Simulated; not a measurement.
# How the atoms sit in Sr₂Bi₂O₅

Sr₂Bi₂O₅ in the monoclinic space group P2₁/m; a = 7.433 Å, b = 6.186 Å, c = 7.667 Å and β = 104.5°. The picture shows the structure after relaxing cell and atoms with r²SCAN.

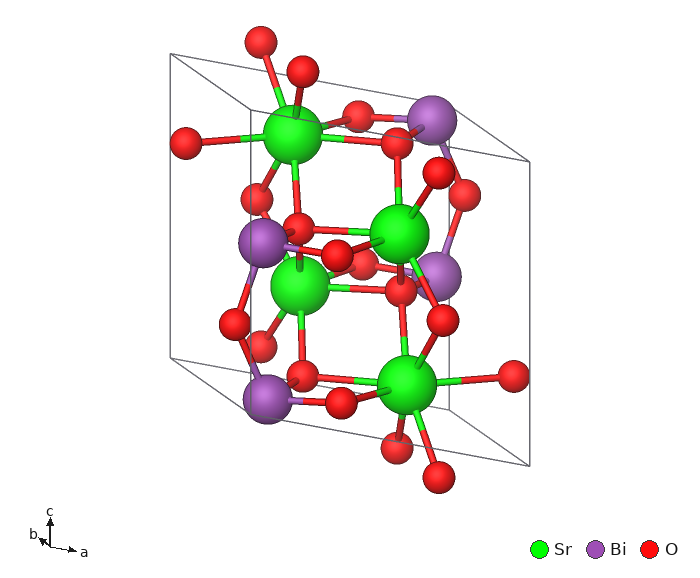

The frame is the conventional cell. Atoms beyond the cell are drawn where they complete the neighbours of those inside.

Of the 4 Sr atoms in the cell, 2 have six O neighbours, 2.51–2.57 Å away. The other 2 have seven O neighbours, six at 2.57–2.65 Å and one at 2.76 Å. Around each Bi lie three O, 2.04–2.13 Å away. The bonds link all atoms into one three-dimensional net.

The conventional cell holds 2 formula units in 341.3 Å³, which makes a density of 6.55 g/cm³. The structure is taken as given: this run doesn't tell whether it is the form that the compound takes at room conditions.

The run (cell relaxation, r2SCAN, Sr2Bi2O5, 18 atoms, k-mesh 4×5×4, cutoff 500 eV) took 3.7 min on 4 threads of Arm Neoverse V1, shared host.
